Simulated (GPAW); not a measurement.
## SnO: G0W0 with GPAW, start to end

How does a plane-wave GW calculation on SnO run from the first input to the gap?

Method: LDA and many-body steps on it, plane waves, in GPAW 26.7.0.

## (1) Set-up

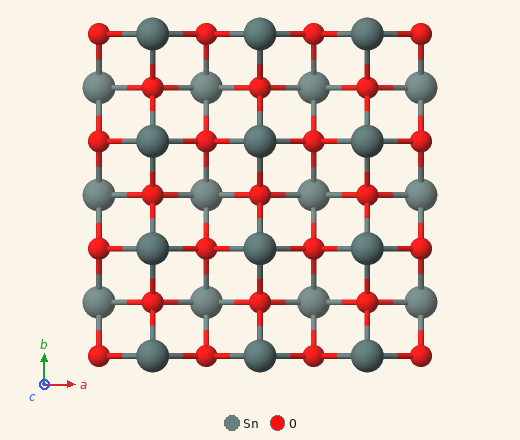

The starting structure, seen from above (tin teal, oxygen red). 3×3×1 cells are drawn. Some periodic images of atoms are drawn too.

The cell holds 4 atoms: 2 Sn and 2 O. Cell: a = 3.799 Å, b = 3.799 Å, c = 13.300 Å, α = 90.0°, β = 90.0°, γ = 90.0°. It derives from SnO. Vacuum lies along c.

## (2) Ground state

This step: GPAW 26.7.0; DFT, LDA, plane waves, PAW.

The ground-state density comes first.

run.py

```python
import json
import numpy as np
from gpaw.mpi import world
from ase import Atoms
from gpaw import GPAW, PW, FermiDirac

atoms = Atoms(['Sn', 'Sn', 'O', 'O'],
    cell=[[3.7986000000, 0.0000000000, 0.0000000000],
      [0.0000000000, 3.7986000000, 0.0000000000],
      [0.0000000000, 0.0000000000, 13.3000000000]],
    scaled_positions=[[0.5000000000, 0.0000000000, 0.5862244752],
      [0.0000000000, 0.5000000000, 0.4137755248],
      [0.0000000000, 0.0000000000, 0.5000000000],
      [0.5000000000, 0.5000000000, 0.5000000000]],
    pbc=(True, True, False))
calc = GPAW(mode=PW(600),
    xc='LDA',
    kpts={'size': (10, 10, 1), 'gamma': True},
    occupations=FermiDirac(0.001),
    nbands=-8,
    convergence={'density': 1e-6, 'bands': -3},
    maxiter=100,
    txt='gs.txt')
atoms.calc = calc
res = {'energy': atoms.get_potential_energy(), 'forces': atoms.get_forces(), 'stress': atoms.get_stress()}
kpts = calc.get_ibz_k_points()
res['kpts'] = kpts
res['eigenvalues'] = [calc.get_eigenvalues(kpt=k) for k in range(len(kpts))]
res['n_electrons'] = calc.get_number_of_electrons()
calc.write('gs.gpw')

if world.rank == 0:
    with open('result.json', 'w') as f:
        json.dump(res, f, default=lambda x: x.tolist())
```

On the command line:

```
$ mpirun -n 4 gpaw python run.py
```

The program printed:

```text
__  _  _
 | _ |_)|_||  |
 |__||  | ||/\| - 26.7.0

Input parameters:
  mode=PW(ecut=600.0),
  convergence={'density': 1e-06, 'bands': -3},
  kpts=MonkhorstPack(size=(10, 10, 1), gamma=True),
  maxiter=100,
  nbands=-8,
  occupations=Occupations(name='fermi-dirac', width=0.001, fixmagmom=False),
  xc=XC(name='LDA')
  [... matrices ...]
Diagonalizing LCAO Hamiltonian
Converting LCAO to pw mode
   .--------.
  /|        |
 * |        |
 | |        |
 | |        |
 | |        |
 | |        |
 | |        |
 | |        |
 | | Sn     |
 OSn        |
 | |        |
 | |        |
 | |        |
 | |        |
 | |        |
 | .--------.
 |/        /
 *--------*

Atoms  # Å, Bohr magnetons
|   | symbol |        x |        y |        z |    initial magnetic moments |
| 0 |     Sn | 1.899300 | 0.000000 | 7.796786 | ( 0.0000,  0.0000,  0.0000) |
| 1 |     Sn | 0.000000 | 1.899300 | 5.503214 | ( 0.0000,  0.0000,  0.0000) |
| 2 |      O | 0.000000 | 0.000000 | 6.650000 | ( 0.0000,  0.0000,  0.0000) |
| 3 |      O | 1.899300 | 1.899300 | 6.650000 | ( 0.0000,  0.0000,  0.0000) |

Unit cell  # Å
| periodic |        x |        y |         z |   lengths |    angles |
|      yes | 3.798600 | 0.000000 |  0.000000 |  3.798600 | 90.000000 |
|      yes | 0.000000 | 3.798600 |  0.000000 |  3.798600 | 90.000000 |
|       no | 0.000000 | 0.000000 | 13.300000 | 13.300000 | 90.000000 |

Number of symmetries: 8
Symmetry operations  # r_c * U_cc + t_c -> r_c
|   | kind |            matrix            |
| 0 |  E   |  1, 0, 0,  0, 1, 0,  0, 0, 1 |
| 1 |  σ   |  1, 0, 0,  0,-1, 0,  0, 0, 1 |
| 2 |  C2  |  0, 1, 0,  1, 0, 0,  0, 0,-1 |
| 3 |  S4  |  0, 1, 0, -1, 0, 0,  0, 0,-1 |
| 4 |  S4  |  0,-1, 0,  1, 0, 0,  0, 0,-1 |
| 5 |  C2  |  0,-1, 0, -1, 0, 0,  0, 0,-1 |
| 6 |  σ   | -1, 0, 0,  0, 1, 0,  0, 0, 1 |
| 7 |  C2  | -1, 0, 0,  0,-1, 0,  0, 0, 1 |

BZ-sampling:
  Number of BZ points: 100
  Number of IBZ points: 21

  Monkhorst-Pack size: [10, 10, 1]
  Monkhorst-Pack shift: [0.05, 0.05, 0.0]

K-points  # in reciprocal-cell coordinates
|     |                                coordinates |     weight |
|   0 | (  0.00000000,   0.00000000,   0.00000000) | 0.01000000 |
|   1 | (  0.10000000,   0.00000000,   0.00000000) | 0.04000000 |
|   2 | (  0.10000000,   0.10000000,   0.00000000) | 0.04000000 |
|   3 | (  0.20000000,   0.00000000,   0.00000000) | 0.04000000 |
|   4 | (  0.20000000,   0.10000000,   0.00000000) | 0.08000000 |
|   5 | (  0.20000000,   0.20000000,   0.00000000) | 0.04000000 |
|   6 | (  0.30000000,   0.00000000,   0.00000000) | 0.04000000 |
|   7 | (  0.30000000,   0.10000000,   0.00000000) | 0.08000000 |
|   8 | (  0.30000000,   0.20000000,   0.00000000) | 0.08000000 |
|   9 | (  0.30000000,   0.30000000,   0.00000000) | 0.04000000 |
| ... |                                            |            |
|  20 | (  0.50000000,   0.50000000,   0.00000000) | 0.01000000 |

Plane wave coefficients: 6443
Cutoff: 600.0 eV

Spin-components: 1 (collinear spins)
Bands:           28
Projectors:      22
Spin-degeneracy: 2
Datatype:        complex128

  Storage: CPU
  Wave functions: 60_258_240 bytes (15_064_560 per core)
  Projectors: 51_649_920 bytes (12_912_480 per core)
  [... matrices ...]
Parallelization:
  kpt:    4
  domain: 1
  band:   1

Density:
  Valence electrons: 40.0
  Components: 1
  Grid points: [24 24 80]
  Charge: 0.0  # |e|

Potential:
  Grid points: [24 24 80]

species:
  Sn:
    name:    Tin
    Z:       50.0
    valence: 14
    core:    36
    charge:  0.0  # [|e|]
    compensation charges:
      type: gauss
      rc: 0.38  # [Å]
      lmax: 2
    cutoffs:
      filter: 2.23  # [Å]
      core: 2.35  # [Å]
    projectors
    | kind |    occ | energy [eV] | rcut [Å] |
    |   5s |  2.000 |     -10.799 |    1.201 |
    |   5p |  2.000 |      -3.869 |    1.270 |
    |   4d | 10.000 |     -25.910 |    1.185 |
    |    s |        |      16.413 |    1.201 |
    |    p |        |      23.342 |    1.270 |
    |    d |        |       1.302 |    1.185 |

    Using partial waves for Sn as LCAO basis

  O:
    name:    Oxygen
    Z:       8.0
    valence: 6
    core:    2
    charge:  0.0  # [|e|]
    compensation charges:
      type: gauss
      rc: 0.21  # [Å]
      lmax: 2
    cutoffs:
      filter: 1.17  # [Å]
      core: 0.83  # [Å]
    projectors
    | kind |    occ | energy [eV] | rcut [Å] |
    |   2s |  2.000 |     -23.752 |    0.688 |
    |   2p |  4.000 |      -9.195 |    0.598 |
    |    s |        |       3.459 |    0.688 |
    |    p |        |      18.016 |    0.598 |
    |    d |        |       0.000 |    0.619 |

    Using partial waves for O as LCAO basis

Reference energy: -339786.989759  # eV

eigensolver:
  PPCG
  Converge bands: -3
  niter=2

density mixing:
  MSR1-Mixer
  Pratt-step length: 0.05
  Maximum mixing coefficient: 0.75
  Old densities: 10
  SVD Regularization: 0.005
  Good broyden scale: 1.0
  Trust region scale: 1.0
  Backstep threshold: 4.0
  History deletion threshold: 6.0
  Fourier metric: weight=20.0, sigma=0.015

occupation numbers:
  Fermi-Dirac:
    width: 0.0010  # eV

poisson solver:
  ecut: 4800.0  # eV

xc functional:
  name: None

Initialization done in: 1.301 s

convergence criteria:
- Maximum integral of absolute [dens]ity change: 1e-06 electrons / valence electron
- Maximum [total energy] change in last 3 cyles: 0.0005 eV / valence electron
- Maximum integral of absolute [eigenst]ate change: 4e-08 eV^2 / valence electron
maximum number of iterations: 100

SCF iterations
|iter     |     time |      energy | eigst |  dens |
|iter:   1|  |  -29.520930 | +0.57 |       |
|iter:   2|  |  -28.449568 | -0.50 | -1.00 |
|iter:   3|  |  -26.181442 | -0.48 | -1.06 |
|iter:   4|  |  -26.122017 | -1.85 | -1.53 |
|iter:   5|  |  -26.101349 | -2.65 | -1.79 |
|iter:   6|  |  -26.100908 | -3.66 | -2.50 |
|iter:   7|  |  -26.100931c| -4.69 | -3.18 |
|iter:   8|  |  -26.100931c| -5.43 | -3.81 |
|iter:   9|  |  -26.100929c| -6.10 | -4.20 |
|iter:  10|  |  -26.100929c| -7.26 | -4.75 |
|iter:  11|  |  -26.100929c| -7.81c| -5.29 |
|iter:  12|  |  -26.100929c| -8.19c| -5.90 |
|iter:  13|  |  -26.100929c| -8.61c| -6.51c|

Converged in 13 steps
SCF loop duration: 21.057 s (1.620 s/step)
Energy contributions relative to reference atoms: (reference = -339786.989759)
  [... matrices ...]
Energy contributions:
  Kinetic:          29.590995
  Coulomb:         -29.135406
  Zero:              0.014008
  External:          0.000000
  Xc:              -26.570526
  Entropy:          -0.000000
  Spinorbit:         0.000000
  ----------------------------
  Free energy:     -26.100929
  Extrapolated:    -26.100929

dipole moment: (-23.536128, -23.536128, 0.000019)  # |e|*Ang

Fermi level: -0.820
Eigenvalues  # (at kpt = [0.000, 0.000, 0.000])
| band index |      eig [eV] | occ [0-2] |
|          0 |       -22.222 |     2.000 |
|        ... |               |           |
|         12 |        -8.813 |     2.000 |
|         13 |        -6.734 |     2.000 |
|         14 |        -6.734 |     2.000 |
|         15 |        -5.323 |     2.000 |
|         16 |        -3.941 |     2.000 |
|         17 |        -3.645 |     2.000 |
|         18 |        -3.645 |     2.000 |
|         19 |        -1.680 |     2.000 |
|         20 |         1.141 |     0.000 |
[...]
|         26 |         5.941 |     0.000 |
|         27 |         5.941 |     0.000 |

Gap: 2.773 eV
Transition (v -> c):
  (s=0, k=5, n=19, [0.20, 0.20, 0.00]) -> (s=0, k=0, n=20, [0.00, 0.00, 0.00])
Direct/indirect transitions are different
Direct gap: 2.821 eV
Transition at: (s=0, k=0, n=19, [0.00, 0.00, 0.00])
vacuum-level: 4.038  # V

Forces  # eV/Ang
|       x |       y |        z |
| 0.00000 | 0.00000 | -0.06056 |  # Sn   0
| 0.00000 | 0.00000 |  0.06056 |  # Sn   1
| 0.00000 | 0.00000 |  0.00000 |  # O    2
| 0.00000 | 0.00000 |  0.00000 |  # O    3

Force computation time: 0.178  # s

Stress tensor  # eV/Ang^3
|        x |        y |        z |
| 0.014412 | 0.000000 | 0.000000 |
| 0.000000 | 0.014412 | 0.000000 |
| 0.000000 | 0.000000 | 0.006969 |

Stress computation time: 1.335  # s

# Writing to gs.gpw (mode='')
  [... matrices ...]
```

Run time: 26 s. Hardware: 4 MPI ranks of Arm Neoverse V1, shared host; peak memory 0.92 GiB; 1.7 min of CPU time.

Numbers from this step:

```
total energy               : -26.10 eV
gap                        : 2.773 eV
k of the valence top       : 0.2, 0.2, 0
k of the conduction bottom : 0, 0, 0
least direct gap           : 2.821 eV
```

The gap is indirect, with the least direct gap 0.05 eV higher.

## (3) Bands along the symmetry lines

The cheap functional maps the bands first; the places of the edges decide which points the dearer methods must see.

run.py

```python
import json
import numpy as np
from gpaw.mpi import world
from gpaw import GPAW

path = [[0.000000, 0.000000, 0.000000],
    [0.062500, 0.000000, 0.000000],
    [0.125000, 0.000000, 0.000000],
    [0.187500, 0.000000, 0.000000],
    [0.250000, 0.000000, 0.000000],
    [0.312500, 0.000000, 0.000000],
    [0.375000, 0.000000, 0.000000],
    [0.437500, 0.000000, 0.000000],
    [0.500000, 0.000000, 0.000000],
    [0.500000, 0.062500, 0.000000],
    [0.500000, 0.125000, 0.000000],
    [0.500000, 0.187500, 0.000000],
    [0.500000, 0.250000, 0.000000],
    [0.500000, 0.312500, 0.000000],
    [0.500000, 0.375000, 0.000000],
    [0.500000, 0.437500, 0.000000],
    [0.500000, 0.500000, 0.000000],
    [0.437500, 0.500000, 0.000000],
    [0.375000, 0.500000, 0.000000],
    [0.312500, 0.500000, 0.000000],
    [0.250000, 0.500000, 0.000000],
    [0.187500, 0.500000, 0.000000],
    [0.125000, 0.500000, 0.000000],
    [0.062500, 0.500000, 0.000000],
    [0.000000, 0.500000, 0.000000],
    [0.000000, 0.437500, 0.000000],
    [0.000000, 0.375000, 0.000000],
    [0.000000, 0.312500, 0.000000],
    [0.000000, 0.250000, 0.000000],
    [0.000000, 0.187500, 0.000000],
    [0.000000, 0.125000, 0.000000],
    [0.000000, 0.062500, 0.000000],
    [0.000000, 0.000000, 0.000000]]
calc = GPAW('gs.gpw').fixed_density(kpts=path,
    symmetry='off',
    nbands=30,
    convergence={'bands': 26},
    txt='bands.txt')
res = {}
kpts = calc.get_ibz_k_points()
res['kpts'] = kpts
res['eigenvalues'] = [calc.get_eigenvalues(kpt=k) for k in range(len(kpts))]
res['n_electrons'] = calc.get_number_of_electrons()

if world.rank == 0:
    with open('result.json', 'w') as f:
        json.dump(res, f, default=lambda x: x.tolist())
```

On the command line:

```
$ mpirun -n 4 gpaw python run.py
```

The program printed:

```text
Diagonalizing LCAO Hamiltonian
Converting LCAO to pw mode
convergence criteria:
- Maximum integral of absolute [eigenst]ate change: 4e-08 eV^2 / valence electron
maximum number of iterations: 100

SCF iterations
|iter     |     time |      energy | eigst |  dens |
|iter:   1|  |             | +0.90 |       |
|iter:   2|  |             | +0.04 |       |
|iter:   3|  |             | -0.94 |       |
[...]
|iter:   9|  |             | -6.38 |       |
|iter:  10|  |             | -7.17 |       |
|iter:  11|  |             | -7.87c|       |
SCF steps: 11
  __  _  _
 | _ |_)|_||  |
 |__||  | ||/\| - 26.7.0

Input parameters:
  mode=PW(ecut=600.0),
  convergence={'bands': 26},
  gpts=array([24, 24, 80]),
  kpts=KPoints(kpts=array([[0.    , 0.    , 0.    ],
         [0.0625, 0.    , 0.    ],
         [0.125 , 0.    , 0.    ],
         [0.1875, 0.    , 0.    ],
         [0.25  , 0.    , 0.    ],
         [0.3125, 0.    , 0.    ],
         [0.375 , 0.    , 0.    ],
[...]
[0.5   , 0.0625, 0.    ],
[...]
[0.5   , 0.1875, 0.    ],
[...]
[0.5   , 0.3125, 0.    ],
[...]
[0.1875, 0.5   , 0.    ],
[...]
[0.0625, 0.5   , 0.    ],
[...]
[0.    , 0.25  , 0.    ],
         [0.    , 0.1875, 0.    ],
         [0.    , 0.125 , 0.    ],
         [0.    , 0.0625, 0.    ],
         [0.    , 0.    , 0.    ]])),
  maxiter=100,
  nbands=30,
  occupations=Occupations(name='fermi-dirac', width=0.001, fixmagmom=False),
  parallel={},
  symmetry=Symmetry(point_group=False, time_reversal=False),
  xc=XC(name='LDA')
  [... matrices ...]
timing:  # [seconds]
  Total: 0.024  # ━━━━━━━━━━━━━━━━━━━━━━━━━━━━━━━━━━━━━━━━━━━━━━━━━━━━━━━━━━━
```

Elapsed: 30 s, on 4 MPI ranks; peak memory 1.1 GiB; 2 min of CPU time.

This step gave:

```yaml
gap: 2.779 eV
k_of_the_valence_top: 0, 0.25, 0
k_of_the_conduction_bottom: 0, 0, 0
least_direct_gap: 2.821 eV
```

The gap is 2.779 eV, +0.006 eV from the run before at this level.

The electronic bands at the labelled points (eV, zero at the top of the highest filled band):

```tsv
point	band 17	band 18	band 19	band 20	band 21	band 22	band 23	band 24
Γ	-2.30	-2.01	-2.01	-0.04	2.78	3.02	5.47	5.55
X	-3.69	-3.69	-0.54	-0.54	3.16	3.16	5.75	5.75
S	-1.32	-1.32	-0.66	-0.66	3.12	3.12	5.29	5.29
Y	-3.69	-3.69	-0.54	-0.54	3.16	3.16	5.75	5.75
Γ	-2.30	-2.01	-2.01	-0.04	2.78	3.02	5.47	5.55
```

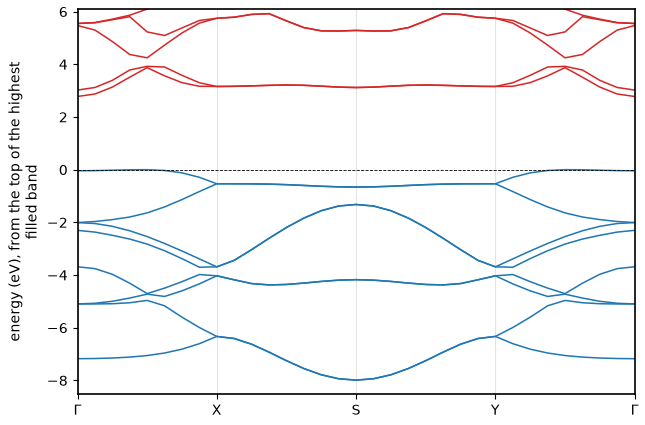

Electronic bands along the path; lines of filled and empty bands in two colours.

## (4) Empty states on the mesh, 10×10×1 mesh, 321 bands

The sums over transitions need many empty states on a uniform mesh; this step solves for them.

run.py

```python
import json
import numpy as np
from gpaw.mpi import world
from gpaw import GPAW

calc = GPAW('gs.gpw').fixed_density(kpts={'size': (10, 10, 1), 'gamma': True},
    nbands=374,
    convergence={'bands': 321},
    update_fermi_level=True,
    txt='nscf.txt')
calc.write('full.gpw', mode='all')
res = {}
kpts = calc.get_ibz_k_points()
res['kpts'] = kpts
res['eigenvalues'] = [calc.get_eigenvalues(kpt=k) for k in range(len(kpts))]
res['n_electrons'] = calc.get_number_of_electrons()

if world.rank == 0:
    with open('result.json', 'w') as f:
        json.dump(res, f, default=lambda x: x.tolist())
```

On the command line:

```
$ mpirun -n 4 gpaw python run.py
```

The program printed:

```text
Diagonalizing LCAO Hamiltonian
Converting LCAO to pw mode
convergence criteria:
- Maximum integral of absolute [eigenst]ate change: 4e-08 eV^2 / valence electron
maximum number of iterations: 100

SCF iterations
|iter     |     time |      energy | eigst |  dens |
|iter:   1|  |             | +4.55 |       |
|iter:   2|  |             | +3.35 |       |
|iter:   3|  |             | +2.23 |       |
[...]
|iter:  15|  |             | -6.93 |       |
|iter:  16|  |             | -7.29 |       |
|iter:  17|  |             | -7.62c|       |
SCF steps: 17
  __  _  _
 | _ |_)|_||  |
 |__||  | ||/\| - 26.7.0

Input parameters:
  mode=PW(ecut=600.0),
  convergence={'bands': 321},
  gpts=array([24, 24, 80]),
  kpts=MonkhorstPack(size=(10, 10, 1), gamma=True),
  maxiter=100,
  nbands=374,
  occupations=Occupations(name='fermi-dirac', width=0.001, fixmagmom=False),
  parallel={},
  xc=XC(name='LDA')
# Writing to full.gpw (mode='all')
  [... matrices ...]

timing:  # [seconds]
  Total: 0.270  # ━━━━━━━━━━━━━━━━━━━━━━━━━━━━━━━━━━━━━━━━━━━━━━━━━━━━━━━━━━━
```

Run time: 12 min. Hardware: 4 MPI ranks; peak memory 2.2 GiB; 48 min of CPU time.

Numbers from this step:

```yaml
gap: 2.773 eV
k_of_the_valence_top: 0.2, 0.2, 0
k_of_the_conduction_bottom: 0, 0, 0
least_direct_gap: 2.821 eV
k_points_computed: 21
lowest_point_of_the_top_converged_band_above_the_valence_top: 77.0495 eV
```

On this mesh the gap is 2.773 eV.

[end of part 1 of 2]

[Paths, hosts, dates, memory and timing lines, banners, echoed tables and standing remarks are left out of the program output.]

[Logs are printed without paths, hosts, clocks, repeated set-up lines and the standing remarks that a program may print on its own settings, such as how far it seeks lower states.]

[Runs of the session that timed out or met a known fault of the program may be left out.]

[Hosts, paths, dates, database ids (printed as entryN), source tags and the programs' standing remarks are cut or masked in the printed files.]
